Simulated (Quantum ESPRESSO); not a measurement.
# Counting the atoms in a cell of FeO

Wuestite (FeO), cubic, space group Fm3̄m (No. 225); a = 4.228 Å. This is the relaxed structure, by PBEsol with D3(BJ) dispersion in Quantum ESPRESSO.

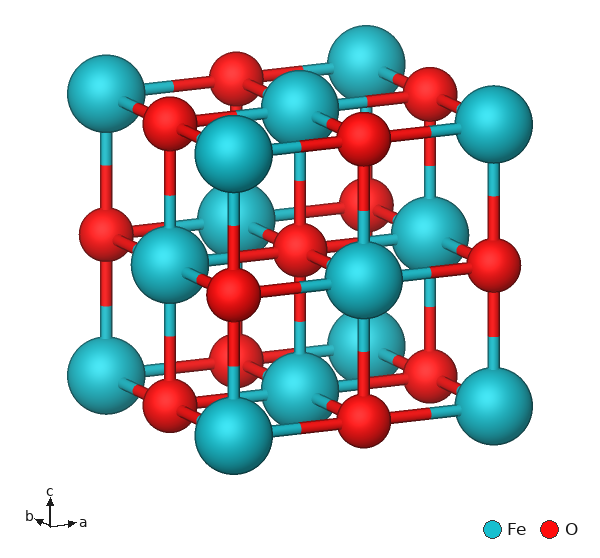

The picture shows more atoms than one cell owns: a corner is shared by eight cells, an edge by four and a face by two. That gives:

| element | place | drawn | share of each | atoms |
| --- | --- | --- | --- | --- |
| Fe | at a corner | 8 | 1/8 | 1 |
| Fe | on a face | 6 | 1/2 | 3 |
| O | on an edge | 12 | 1/4 | 3 |
| O | inside | 1 | 1 | 1 |

So the cell holds 4 Fe and 4 O, which is four formula units of FeO.

Its volume is 75.59 Å³ and the atoms in it weigh 287.38 u, so the density is 287.38 × 1.6605 / 75.59 = 6.31 g/cm³.

Cost of the run (Quantum ESPRESSO's pw.x, cell relaxation, PBEsol+D3(BJ), spin-polarised, FeO, 2 atoms, k-mesh 8×8×8, cutoff 612.3 eV): 32 s of wall time on 8 MPI ranks of Arm Neoverse N1, shared host.

[This study's Quantum ESPRESSO runs used version 7.5.]
